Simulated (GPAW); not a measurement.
Consider SiOs (Pm-3m).

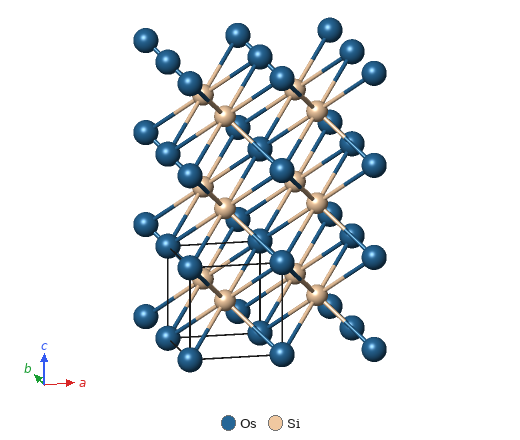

The structure (osmium blue, silicon light orange). 2×2×3 cells are drawn. Some periodic images of atoms are drawn too.

```xyz
2
Lattice="2.9378 0.0000 0.0000 0.0000 2.9378 0.0000 0.0000 0.0000 2.9378" Properties=species:S:1:pos:R:3 pbc="T T T"
Os    0.0000    0.0000    0.0000
Si    1.4689    1.4689    1.4689
```

Absorber: atom 2, with 8 Os at 2.54 Å and 6 Si at 2.94 Å (cube and octahedron, as in bcc, site symmetry m-3m). Method: GPAW, LDA, excited-electron core hole (neutral cell), 18-atom cell with 6.6 Å between holes, 6×6×6 k points, dipole transitions, Gaussian full width 0.9 eV up to 4 eV, rising linearly to 3.5 eV at 25 eV, without spin-orbit coupling.

Q: Where do the maxima of the Si K edge fall?

Main maxima up to 24 eV above the zero (height): 1.1 eV (1.87), 5.6 eV (2.16) and 10.1 eV (1.02). A K edge sees empty p states on the absorber. The total-energy difference is 1844.37 eV. One term is added: -14.86 eV, since the hole is spin-paired here and a spin-polarised one costs that much less in the free atom (computed apart). The photon energy is then 1829.51 eV. The tabulated edge of the element is 1839 eV. The functional leaves an error in such absolute values: in the free atom LDA prices this hole 7.8 eV below PBE (computed apart), and PBE is itself good to a few eV.

The Si K spectrum (energy from the lowest empty level; intensity scaled to a mean of 1 over the first 20 eV):

| E (eV) | intensity |
| --- | --- |
| -2.0 | 0.00 |
| -0.5 | 0.06 |
| 1.0 | 1.86 |
| 2.5 | 1.26 |
| 4.0 | 1.64 |
| 5.5 | 2.16 |
| 7.0 | 0.98 |
| 8.5 | 0.65 |
| 10.0 | 1.02 |
| 11.5 | 0.87 |
| 13.0 | 0.87 |
| 14.5 | 0.75 |
| 16.0 | 0.63 |
| 17.5 | 0.48 |
| 19.0 | 0.34 |
| 20.5 | 0.30 |
| 22.0 | 0.43 |
| 23.5 | 0.74 |
| 25.0 | 1.06 |
| 26.5 | 1.08 |
| 28.0 | 0.93 |
| 29.5 | 0.85 |
| 31.0 | 0.82 |

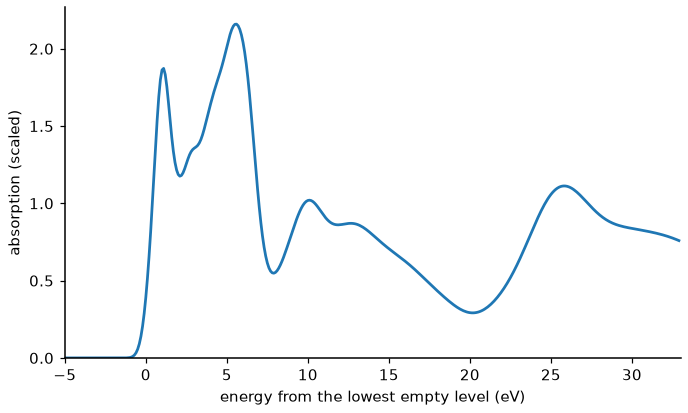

The Si K edge.

The structure is a computed Materials Project entry and may be a hypothetical form.

Run times and hardware (GPAW, LDA, SiOs, cutoff 430 eV), all on 4 MPI ranks of Arm Neoverse N1, shared host:

| run | atoms | k-mesh | spectrum's k-mesh | empty bands | core hole | wall time |
| --- | --- | --- | --- | --- | --- | --- |
| SCF | 2 | 8×8×8 | – | – | – | 6 s |
| core-level spectrum | 18 | 4×4×4 | 6×6×6 | 183 | XCH | 38 min |

[Banner, clock and machine lines of the logs are left out without a mark of their own.]

[Logs are printed without paths, hosts, clocks, repeated set-up lines and the standing remarks that a program may print on its own settings, such as how far it seeks lower states.]

[Hosts, paths, dates, database ids (printed as entryN), source tags and the programs' standing remarks are cut or masked in the printed files.]

[Lists of maxima count a maximum above −3 eV only where it reaches 4 % of the highest in the window and stands out from its surroundings by 2 % of it (1.5 % where it reaches 55 %); shoulders and weaker maxima are passed over, and of the rest the first, up to two pre-edge ones and the few strongest are named.]
